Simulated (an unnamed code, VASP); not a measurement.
# BaAg2As2: VASP beside the unnamed code

Aim: how closely do two programs agree when they are given the same cell, functional and k mesh? The cell is taken from a series of runs on this material, whose earlier steps may have relaxed or scaled it; both programs get it as it stands.

Calculated with the unnamed code; plane waves, with VASP 6.6.1 beside it; single point at PBE.

**1. Set-up**

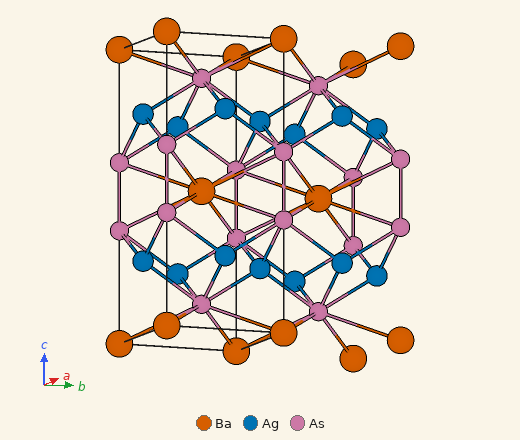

The cell as given, from a free direction (barium orange, silver blue, arsenic pink). 1×2×1 cells are drawn. This picture shows the conventional cell, with its axes. Some periodic images of atoms are drawn too.

**2. The unnamed code: single point, PBE**

The unnamed code runs on its default PAW (the set named soft_2) files.

With cell and atoms fixed, the geometry can't cause a difference; cores, projectors, grids and the points listed under the comparison can.

Contents of input.yaml:

```yaml
crystal:
  lattice:
    - [-2.30125, 2.30125, 5.4336]
    - [2.30125, -2.30125, 5.4336]
    - [2.30125, 2.30125, -5.4336]
  atoms:
    - { symbol: Ba, position: [0.0, 0.0, 0.0] }
    - { symbol: Ag, position: [0.25, 0.75, 0.5] }
    - { symbol: Ag, position: [0.75, 0.25, 0.5] }
    - { symbol: As, position: [0.6158, 0.6158, 0.0] }
    - { symbol: As, position: [0.3842, 0.3842, 0.0] }
kpoints:
  mp_grid: { grid: [7, 7, 7] }
  band_path:
    path:
      - [[0.0, 0.0, 0.0], [0.0, 0.0, 0.5], [-0.08968551, 0.08968551, 0.5], [-0.29484275, 0.29484275, 0.29484275], [0.0, 0.0, 0.0], [0.5, 0.5, -0.5], [0.29484275, 0.70515725, -0.29484275], [0.0, 0.5, 0.0], [0.25, 0.25, 0.25], [0.5, 0.5, -0.08968551], [0.5, 0.5, -0.5]]
      - [[0.0, 0.0, 0.5], [0.25, 0.25, 0.25]]
    npoints: 4
scf:
  occupations: { method: fermi_dirac, width: 0.05 }
  n_extra_bands: 9
hamiltonian:
  xc: pbe
  pseudopotentials: { kind: paw }
output:
  forces: true
  stress: true
  populations: true
  write_bands: true
```

Launch:

```bash
> dft run input.yaml --threads 4 --pin off --max-ram 8192MiB --backend cpu --events-out ev --progress --plain --runs-dir out
```

Numbers of over 12 decimals in the logs are rounded to 6 here.

Output:

```text
scf.n_extra_bands = 9 over 39 filled bands (N_el = 78.0): the run solves 48 bands
Engine: dft, x86_64-unknown-linux-gnu
Pseudopotentials: kind: paw
Pseudopotential: Ba, paw, valence charge 10, recommended cutoff 420 eV (normal), Ba.paw
Pseudopotential: Ag, paw, valence charge 19, recommended cutoff 420 eV (normal), Ag.paw
Pseudopotential: As, paw, valence charge 15, recommended cutoff 420 eV (normal), As.paw
Functional definition: PBE
  parameter kappa = 0.804
  parameter beta = 0.066725
  exchange = pbe_x(kappa = kappa, mu = beta*pi^2/3)
  correlation = pbe_c(beta = beta)
Crystal: 5 atoms, lattice volume = 115.100 Å³
Basis set: ecut = 420 eV, 2259 PW (Γ), exchange–correlation on 90×90×90 points (8 copies of the dense FFT grid, shifted against one another)
Bands: 48, of which v1, the nominal top of the filled ones, is band 39 counted from 1 (38 counted from 0)
Symmetry: 16 space group operations
Space group: I4/mmm (ITA 139), of the structure as read, at distance tolerance 4.9e-5 Å
k-points: 40 of 343
Non-local potential: Ba, projectors of the file, l = 0: 3, l = 1: 2, l = 2: 2, l = 3: 2
Non-local potential: Ag, projectors of the file, l = 0: 3, l = 1: 2, l = 2: 2, l = 3: 1
Non-local potential: As, projectors of the file, l = 0: 2, l = 1: 2, l = 2: 3, l = 3: 1
PAW form: soft (Blöchl's): semilocal exchange-correlation on the pseudo side does not see the compensation charge
PAW one-centre angular grid: Ba, 194 points (default); XC on 64 Gauss nodes
PAW one-centre angular grid: Ag, 590 points (default); XC on 64 Gauss nodes
PAW one-centre angular grid: As, 590 points (default); XC on 64 Gauss nodes
Initial density: superposition of atomic densities (neutral atoms: chi_scale 0, normalization atom), corrected by the library's trained network
Initial wavefunctions: pseudopotential atomic-orbital guess
Functional: x = pbe(κ = 0.804, μ = 0.219515), c = pbe(β = 0.066725)
SCF iter   1: F=—  HF=-30845.375206 eV  |F-HF|=—  |Δ(HF+E_count)|=         —  Δρ=2.27e-3  dr2=1.09e-2  ethr=1.77e-3  ⟨swp⟩=7.5  Hψ=7958  notcnv=0  defer=31
preconditioner: auto → Kerker (q_TF=auto, 2.557 Å⁻¹)  [metal: Δε(μ)=0.025 eV  Ē_g=9.737 eV  σ=0.050 eV  W_gap=0.12  n_scr=32 (ndim 8)  ℏωp=21.9 eV  f_vac=0.003  D(μ)=1.94/eV (n_scr^D=10)]
SCF iter   2: F=—  HF=-30845.374574 eV  |F-HF|=—  |Δ(HF+E_count)|=   6.32e-4  Δρ=9.61e-4  dr2=1.33e-3  ethr=1.40e-5  ⟨swp⟩=2.8  Hψ=3706  notcnv=0  defer=66
SCF iter   3: F=—  HF=-30845.374523 eV  |F-HF|=—  |Δ(HF+E_count)|=   5.05e-5  Δρ=4.85e-4  dr2=5.00e-4  ethr=1.70e-6  ⟨swp⟩=1.9  Hψ=2430  notcnv=0  defer=66
SCF iter   4: F=—  HF=-30845.374489 eV  |F-HF|=—  |Δ(HF+E_count)|=   3.45e-5  Δρ=1.45e-4  dr2=4.73e-5  ethr=6.42e-7  ⟨swp⟩=2.0  Hψ=2954  notcnv=0  defer=66
SCF iter   5: F=—  HF=-30845.374506 eV  |F-HF|=—  |Δ(HF+E_count)|=   1.71e-5  Δρ=7.03e-5  dr2=9.45e-6  ethr=6.06e-8  ⟨swp⟩=2.0  Hψ=3150  notcnv=0  defer=66
SCF iter   6: F=—  HF=-30845.374506 eV  |F-HF|=—  |Δ(HF+E_count)|=   1.79e-7  Δρ=2.61e-5  dr2=7.84e-7  ethr=1.21e-8  ⟨swp⟩=2.0  Hψ=3214  notcnv=0  defer=66
SCF iter   7: F=—  HF=-30845.374506 eV  |F-HF|=—  |Δ(HF+E_count)|=   3.84e-8  Δρ=7.83e-6  dr2=1.80e-7  ethr=1.00e-9  ⟨swp⟩=2.0  Hψ=3297  notcnv=0  defer=66
SCF iter   8: F=-30845.374506 eV  HF=-30845.374506 eV  |F-HF|=1.01e-8  |Δ(HF+E_count)|=   2.82e-8  Δρ=2.26e-6  dr2=1.63e-8  ethr=1.28e-10  ⟨swp⟩=10.1  Hψ=9047  notcnv=0
SCF 1 converged in 8 iterations: F = -30845.374506 eV  dr2 = 1.63e-8
  greatest PAW one-centre occupation: 1.000 electrons in one spin orbital (limit 2), on the Ag atom at site 2 (counted from 0), in its partial waves of l = 0
NSCF: frozen V_eff on 46 k-points
SCF converged after 8 iterations
Free energy (F): -30845.374506 eV
Harris-Foulkes:  -30845.374506 eV  (|F-HF|=1.01e-8)
Internal energy: -30845.358226 eV  (E = F + TS)
E sigma→0 (E₀):  -30845.366366 eV
Entropy (-TS):   -0.016280 eV (-3.256 meV/atom)
Fermi energy:    12.827898 eV
--- Per-component energies (eV) ---
  E_band       = -1067.907763
  E_kinetic    = 1431.674218
  E_local      = -10036.072881  (includes V_loc(G=0)·N_el)
  E_nonlocal   = -1123.335734
  E_hartree    = 4911.067151
  E_xc         = -697.866464
  E_vxc        = -766.210789  (∫ρ·V_xc dr)
  E_paw        = -16701.108280  (= ΣΔE_a)
  E_vpaw       = -396.090620  (= ΣTr[D̂ρ^β])
  E_aug_tail   = 0.000634  (compensation charges beyond the density's cutoff)
  E_ewald      = -8629.716871
  E_smearing   = -0.016280  (= −TS)
  E_closure    = 0.000000  (closes the sum)
  Σ components = -30845.374506   (vs F -30845.374506, Δ=0.00e0)
--- Forces (eV/Å), atoms counted from 1 ---
  atom   1  Ba     0.00000000     0.00000000     0.00000000
  atom   2  Ag     0.00000000     0.00000000     0.00000000
  atom   3  Ag     0.00000000     0.00000000     0.00000000
  atom   4  As    -0.00000000     0.00000000     0.23696438
  atom   5  As    -0.00000000     0.00000000    -0.23696438
  max |Σ_I F_I| component: 3.04e-18 eV/Å
--- Stress (GPa, compression-positive) ---
        1.839704       0.000000       0.000000
        0.000000       1.839704       0.000000
        0.000000       0.000000       3.987905
  P = ⅓ Tr σ = 2.5558 GPa (25.558 kbar)
--- Band table (eV; the first three rows and the last of 40) ---
  k-point 0: bands = [... 35 lower, 10.5996, 10.5996, 11.7796, 11.7796, 12.8020, 14.0070, 14.6342, 15.7017, ... 5 higher]
  k-point 1: bands = [... 35 lower, 10.2739, 10.8136, 11.0722, 11.2079, 13.9179, 14.5051, 15.2948, 15.7147, ... 5 higher]
  k-point 2: bands = [... 35 lower, 9.9659, 10.6053, 10.6739, 10.9046, 14.3990, 14.5509, 15.6103, 15.8620, ... 5 higher]
  k-point 39: bands = [... 35 lower, 10.3996, 11.0814, 11.6558, 13.0901, 13.3797, 13.4523, 14.6183, 15.0185, ... 5 higher]
--- Löwdin populations: 5 sites ---
  site symbol       q [e]
     0     Ba      8.3794
     1     Ag     18.5654
     2     Ag     18.5654
     3     As     15.8890
     4     As     15.8890
  spilling = 0.009125 (of n_electrons = 78.000000)
```

Wall time 12 s (4 threads of Intel Xeon at 2.50GHz (Skylake/Cascade Lake), shared host); peak memory 0.63 GiB.

**3. VASP: single point, PBE**

The same cell, functional, mesh and smearing now go to VASP, with its own data sets and cutoff.

Lines of VASP's logs that name or quote its potential files are left out.

Contents of INCAR:

```
SYSTEM = BaAg2As2
PREC = Accurate
ENCUT = 400
EDIFF = 1E-06
NELM = 100
ISMEAR = -1
SIGMA = 0.05
LREAL = .FALSE.
ALGO = Normal
GGA = PE
NBANDS = 27
LASPH = .TRUE.
LORBIT = 11
LWAVE = .FALSE.
LCHARG = .FALSE.
KPAR = 2
ISIF = 2
```

Contents of POSCAR:

```
BaAg2As2
1.0
   -2.3012500000      2.3012500000      5.4336000000
    2.3012500000     -2.3012500000      5.4336000000
    2.3012500000      2.3012500000     -5.4336000000
Ba Ag As
1 2 2
Direct
    0.0000000000      0.0000000000      0.0000000000
    0.2500000000      0.7500000000      0.5000000000
    0.7500000000      0.2500000000      0.5000000000
    0.6158000000      0.6158000000      0.0000000000
    0.3842000000      0.3842000000      0.0000000000
```

Contents of KPOINTS:

```
Automatic mesh
0
Gamma
7 7 7
0 0 0
```

Potentials, in the order of the species: Ba_sv, Ag and As (PBE family, release 64).

Launch:

```bash
> mpirun -np 2 vasp_std
```

Output:

```text
[banner, memory and clock lines left out]
running    2 mpi-ranks, on    1 nodes
 distrk:  each k-point on    1 cores,    2 groups
 distr:  one band on    1 cores,    1 groups

 POSCAR found type information on POSCAR BaAgAs
 POSCAR found :  3 types and       5 ions
 LDA part: xc-table for (Slater+PW92), standard interpolation
 POSCAR, INCAR and KPOINTS ok, starting setup
 FFT: planning ... GRIDC
 FFT: planning ... GRID_SOFT
 FFT: planning ... GRID
 WAVECAR not read
 entering main loop
       N       E                     dE             d eps       ncg     rms          rms(c)
DAV:   1     0.213674445028E+03    0.21367E+03   -0.16982E+04  2160   0.115E+03
DAV:   2    -0.852538390111E+01   -0.22220E+03   -0.21603E+03  2425   0.253E+02
DAV:   3    -0.201631033349E+02   -0.11638E+02   -0.11482E+02  2806   0.545E+01
DAV:   4    -0.203834282856E+02   -0.22032E+00   -0.21963E+00  2890   0.706E+00
DAV:   5    -0.203879543537E+02   -0.45261E-02   -0.45254E-02  2837   0.817E-01    0.910E+00
DAV:   6    -0.191002386625E+02    0.12877E+01   -0.83985E+00  2418   0.250E+01    0.767E+00
DAV:   7    -0.190852297498E+02    0.15009E-01   -0.89076E-01  2343   0.626E+00    0.403E+00
DAV:   8    -0.190674907721E+02    0.17739E-01   -0.10183E-01  2482   0.256E+00    0.694E-01
DAV:   9    -0.190637665138E+02    0.37243E-02   -0.23148E-02  2466   0.138E+00    0.120E-01
DAV:  10    -0.190640201211E+02   -0.25361E-03   -0.32117E-03  2484   0.321E-01    0.682E-02
DAV:  11    -0.190640582797E+02   -0.38159E-04   -0.49669E-04  2453   0.177E-01    0.226E-02
DAV:  12    -0.190640649200E+02   -0.66403E-05   -0.55548E-05  2453   0.709E-02    0.595E-03
DAV:  13    -0.190640655972E+02   -0.67724E-06   -0.54466E-06  2641   0.117E-02
   1 F= -.19064066E+02 E0= -.19055712E+02  d E =-.167068E-01
```

OUTCAR, selected parts (step 3):

```text
ion  position               nearest neighbor table
   1  0.000  0.000  0.000-   4 3.49   4 3.49   4 3.49   5 3.49   4 3.49   5 3.49   5 3.49   5 3.49
                             2 3.56   3 3.56   3 3.56   2 3.56   3 3.56   2 3.56   2 3.56   3 3.56
   2  0.250  0.750  0.500-   5 2.72   4 2.72   5 2.72   4 2.72   3 3.25   3 3.25   3 3.25   3 3.25
                             1 3.56   1 3.56   1 3.56   1 3.56
   3  0.750  0.250  0.500-   5 2.72   4 2.72   5 2.72   4 2.72   2 3.25   2 3.25   2 3.25   2 3.25
                             1 3.56   1 3.56   1 3.56   1 3.56
   4  0.616  0.616  0.000-   5 2.52   3 2.72   2 2.72   2 2.72   3 2.72   1 3.49   1 3.49   1 3.49
                             1 3.49
   5  0.384  0.384  0.000-   4 2.52   2 2.72   3 2.72   3 2.72   2 2.72   1 3.49   1 3.49   1 3.49
                             1 3.49

  LATTYP: Found a body centered tetragonal cell.
 ALAT       =     4.6025000000
 C/A-ratio  =     2.3611515481

 Subroutine GETGRP returns: Found 16 space group operations
 (whereof 16 operations were pure point group operations)

The static configuration has the point symmetry D_4h.

 Found     40 irreducible k-points:

   k-points           NKPTS =     40   k-points in BZ     NKDIM =     40   number of bands    NBANDS=     27

   dimension x,y,z NGX =    42 NGY =   42 NGZ =   42
   dimension x,y,z NGXF=    84 NGYF=   84 NGZF=   84

   ENCUT  =  400.0 eV  29.40 Ry    5.42 a.u.  10.33 10.33 10.33*2*pi/ulx,y,z

   NELECT =      42.0000    total number of electrons

 k-points in reciprocal lattice and weights: Automatic mesh
   0.00000000  0.00000000  0.00000000       0.003
   0.14285714  0.00000000 -0.00000000       0.023
   0.28571429  0.00000000  0.00000000       0.023
   0.42857143  0.00000000  0.00000000       0.023
   0.14285714  0.14285714 -0.00000000       0.023
   0.28571429  0.14285714 -0.00000000       0.047
   0.42857143  0.14285714 -0.00000000       0.047
  -0.42857143  0.14285714 -0.00000000       0.047
  -0.28571429  0.14285714  0.00000000       0.047
[...]
-0.42857143  0.42857143  0.42857143       0.012
  -0.42857143 -0.42857143  0.42857143       0.006

 average (electrostatic) potential at core
       1 -34.3300       2 -73.7761       3 -73.7761       4 -49.1227       5 -49.1227

 E-fermi :   5.9288

 k-point     1 :       0.0000    0.0000    0.0000
  band No.  band energies     occupation
    ...
     18       3.6917      2.00000
     19       3.6917      2.00000
     20       4.9069      2.00000
     21       4.9069      2.00000
     22       5.8712      1.51922
     23       7.0993      0.00000
     24       7.8475      0.00000
     25       8.7973      0.00000
     26       9.0734      0.00000
     27       9.3524      0.00000

 k-point     2 :       0.1429    0.0000   -0.0000
  band No.  band energies     occupation
    ...
     17       1.7642      2.00000
     18       3.2845      2.00000
     19       3.8903      2.00000
     20       4.3893      2.00000
     21       4.8009      2.00000
     22       6.3973      0.00017
     23       7.4933      0.00000
     24       8.3030      0.00000
     25       8.7621      0.00000
     26       9.3729      0.00000
    ...

 k-point     3 :       0.2857    0.0000    0.0000
  band No.  band energies     occupation
    ...
     17       1.8454      2.00000
     18       2.4646      2.00000
     19       3.9397      2.00000
     20       4.1444      2.00000
     21       5.0631      2.00000
     22       6.9661      0.00000
     23       7.5401      0.00000
     24       7.7943      0.00000
     25       9.4077      0.00000
     26       9.5075      0.00000
    ...

  Total        1.5052536      1.5052536      3.1319398      0.0000000      0.0000000      0.0000000
  in kB       20.9529417     20.9529417     43.5962095      0.0000000      0.0000000      0.0000000
  external PRESSURE =      28.5006976 kB  Pullay stress =       0.0000000 kB

  energy-cutoff  :      400.00
  volume of cell :      115.10
      direct lattice vectors                 reciprocal lattice vectors
    -2.301250000  2.301250000  5.433600000     0.000000000  0.217273221  0.092020024
     2.301250000 -2.301250000  5.433600000     0.217273221  0.000000000  0.092020024
     2.301250000  2.301250000 -5.433600000     0.217273221  0.217273221  0.000000000

 POSITION                                       TOTAL-FORCE (eV/Angst)
 -----------------------------------------------------------------------------------
      0.00000      0.00000      0.00000        -0.000000     -0.000000      0.000000
      2.30125     -0.00000      2.71680        -0.000000     -0.000000     -0.000000
     -0.00000      2.30125      2.71680        -0.000000     -0.000000      0.000000
      0.00000      0.00000      6.69202        -0.000000     -0.000000      0.277872
      0.00000      0.00000      4.17518         0.000000      0.000000     -0.277872
 -----------------------------------------------------------------------------------
    total drift:                               -0.000000     -0.000000      0.000000

  FREE ENERGIE OF THE ION-ELECTRON SYSTEM (eV)
  ---------------------------------------------------
  free  energy   TOTEN  =       -19.0640655972 eV

  energy  without entropy=      -19.0473587821  energy(sigma->0) =      -19.05571219

 total charge
# of ion       s       p       d       tot
------------------------------------------
    1        2.005   5.598   0.346   7.949
    2        0.401   0.303   9.173   9.878
    3        0.401   0.303   9.173   9.878
    4        1.238   1.463   0.039   2.739
    5        1.238   1.463   0.039   2.739
--------------------------------------------------
tot          5.284   9.129  18.771  33.184

[... 3 further parts left out ...]
```

Harder data sets than Ba_sv exist (the GW ones), and pressures, volumes and forces can shift noticeably with them.

**4. Side by side**

Known differences besides the PAW data sets themselves: the data sets hold 78 valence electrons in the unnamed code (default PAW (the set named soft_2) files) and 42 in VASP; the cutoff is 420 eV in the unnamed code and 400 eV in VASP. Total energies have different zeros and are not compared.

The two programs side by side:

```
      quantity  unnamed  VASP  difference
pressure (GPa)    2.56  2.85       -0.29
```

Forces (eV/Å; atoms numbered as in POSCAR):

```
atom       unnamed x, y, z          VASP x, y, z
 Ba1   0.000, 0.000, 0.000   0.000, 0.000, 0.000
 Ag2   0.000, 0.000, 0.000   0.000, 0.000, 0.000
 Ag3   0.000, 0.000, 0.000   0.000, 0.000, 0.000
 As4   0.000, 0.000, 0.237   0.000, 0.000, 0.278
 As5  0.000, 0.000, -0.237  0.000, 0.000, -0.278
```

The forces differ by 15 meV/Å r.m.s., which is 14.7 % of the r.m.s. force of 0.10 eV/Å (both taken over all components).

**5. Looking for the cause**

The difference is large enough to ask for its cause, so further runs change the set-up of one program at a time, as the table lists.

```
                                                                        run  r.m.s. force difference (meV/Å)
                                                                   as above                               15
VASP with the data sets Ba_sv_GW, Ag_sv_GW and As_GW and a cutoff of 570 eV                              5.7
```

**6. Summary of results**

```yaml
r_m_s_force_difference_single_point_pbe: 15 meV/Å
```

**Reading.** The r.m.s. force difference is 15 meV/Å (single point, PBE), beyond the 12 meV/Å picked in this series as the mark of a large difference. For single point, PBE: with VASP with the data sets Ba_sv_GW, Ag_sv_GW and As_GW and a cutoff of 570 eV the r.m.s. force difference shrinks in size, from 15 to 5.7 meV/Å. How closely two codes agree says nothing of how well the functional describes the real material.

[Lines on the potential files, build, host, timing and source positions are cut from VASP's logs without a mark.]

[Logs are printed without paths, hosts, clocks, repeated set-up lines and the standing remarks that a program may print on its own settings, such as how far it seeks lower states.]

[Hosts, paths, dates, database ids (printed as entryN), source tags and the programs' standing remarks are cut or masked in the printed files.]
